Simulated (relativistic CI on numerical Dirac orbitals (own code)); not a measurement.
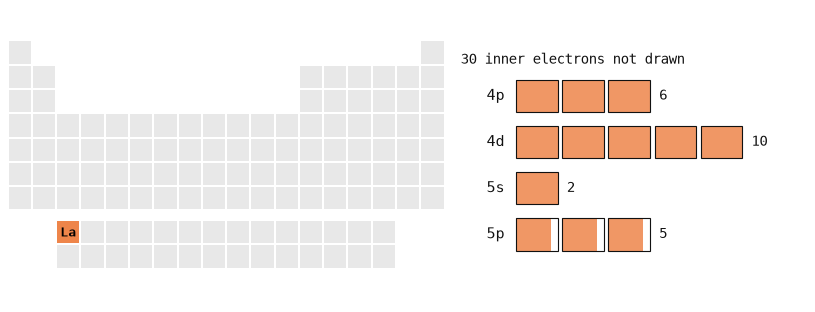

*Left, the place of lanthanum in the periodic table; right, the outer shells of the leading configuration of the lowest level: a box for each of the 2l + 1 orbitals, shaded by the share of the shell that is filled, with the electron count at the right.*

Run report: La⁴⁺, relativistic CI calculation

La⁴⁺. Computed at this level: Dirac-Coulomb-Breit CI, KLI orbitals optimised for each configuration, model QED (radiative potential, 1s self-energy scaled to tabulated hydrogen-like ionisation energies), valence Slater integrals scaled by 0.85, P86 correlation energy added to each configuration (relativistic CI on numerical Dirac orbitals, in-house).

**The input**
```
atom La  Z=57  charge=4  electrons=53
nucleus A=139  rms_radius_fm=4.8550
hamiltonian dirac-coulomb  breit=on  qed=on  c_scale=1
orbitals kli  potential=per-configuration
slater_scale 0.85
correlation p86
mixing on
configurations
  [Kr] 4d10 5s2 5p5
  [Kr] 4d10 5s 5p6
  [Kr] 4d10 5s2 5p4 5d
end
```

Hardware: 1 thread of Intel Xeon (Granite Rapids), 64 GiB of memory available, shared host.

Launched within a batch (the task file carries these settings):
```bash
python <driver script> task.json out
```

The program writes its results to a structured record and prints no log; tables and figures of this report are taken from that record.

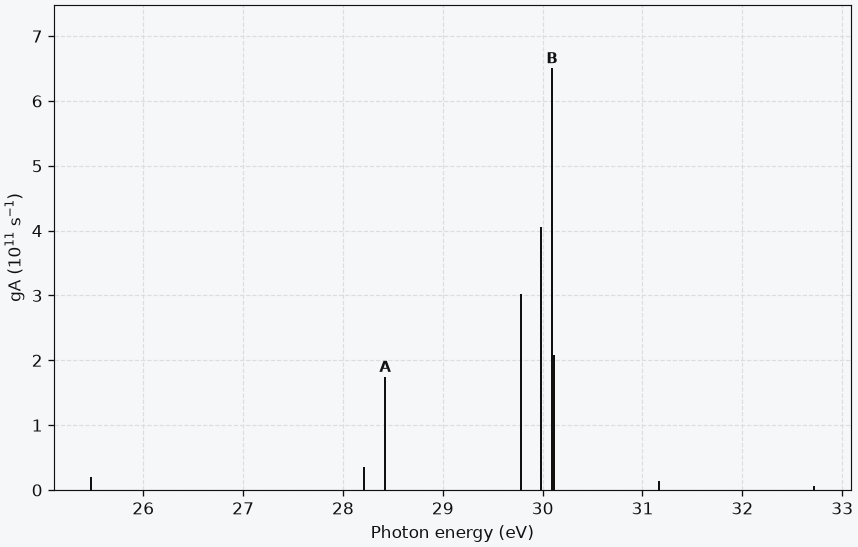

*The stronger electric dipole lines (weighted rates gA) for La⁴⁺ (lanthanum, Z = 57).*

A: 5s² 5p⁴ 5d [5p₁/₂ (5p₃/₂)³ 5d₅/₂] J = 1/2 → 5s² 5p⁵ ²P°₁/₂, 28.42 eV, gA = 1.7×10¹¹ s⁻¹; B: 5s² 5p⁴ 5d ²D₅/₂ → 5s² 5p⁵ ²P°₃/₂, 30.09 eV, gA = 6.5×10¹¹ s⁻¹. The strongest, B, lies in the extreme ultraviolet region.

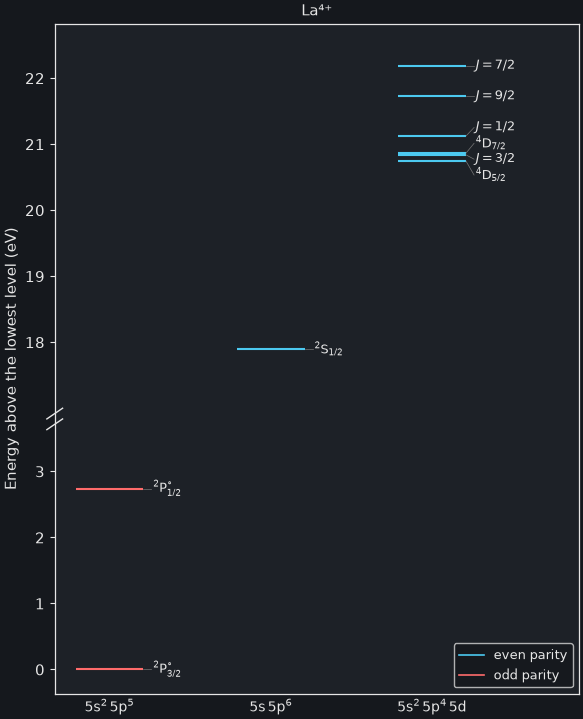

*Level diagram of La⁴⁺ (lanthanum, Z = 57).*

The lowest level is 5s² 5p⁵ ²P°₃/₂. The first excited level, 5s² 5p⁵ ²P°₁/₂, lies at 2.74 eV. The lowest level of opposite parity, 5s 5p⁶ ²S₁/₂, is at 17.9 eV. The levels are in intermediate coupling, nearer jj (mean leading weight 74 % in LS and 79 % in jj).

```csv
Configuration,Level,E (eV),LS purity (%)
5s² 5p⁵,²P°₃/₂,0,100
5s² 5p⁵,²P°₁/₂,2.741,100
5s 5p⁶,²S₁/₂,17.89,66
5s² 5p⁴ 5d,⁴D₅/₂,20.74,76
5s² 5p⁴ 5d,[(5p₃/₂)² 5d₃/₂] J = 3/2,20.84,67
5s² 5p⁴ 5d,⁴D₇/₂,20.86,78
5s² 5p⁴ 5d,"J = 1/2 (even, mixed)",21.12,53
5s² 5p⁴ 5d,[(5p₃/₂)² 5d₅/₂] J = 9/2,21.72,83
5s² 5p⁴ 5d,[(5p₃/₂)² 5d₃/₂] J = 7/2,22.19,41
```

**Summary**

```tsv
quantity	value
outcome	converged
lowest level	5s² 5p⁵ ²P°₃/₂
first excited level	5s² 5p⁵ ²P°₁/₂, 22,104 cm⁻¹
levels computed	31
SCF iterations	26
```

**Notes**

To bear in mind: configurations can be misplaced by up to about 7 % of their energy; only a limited list of configurations is included, so lower levels can be missing; not all moves of one electron into or out of the f shell are listed, so low levels are missing.

Time and hardware: the calculation behind this needed 0.2 s on one thread of Intel Xeon 6975P-C (Granite Rapids). The machine was shared with other jobs.
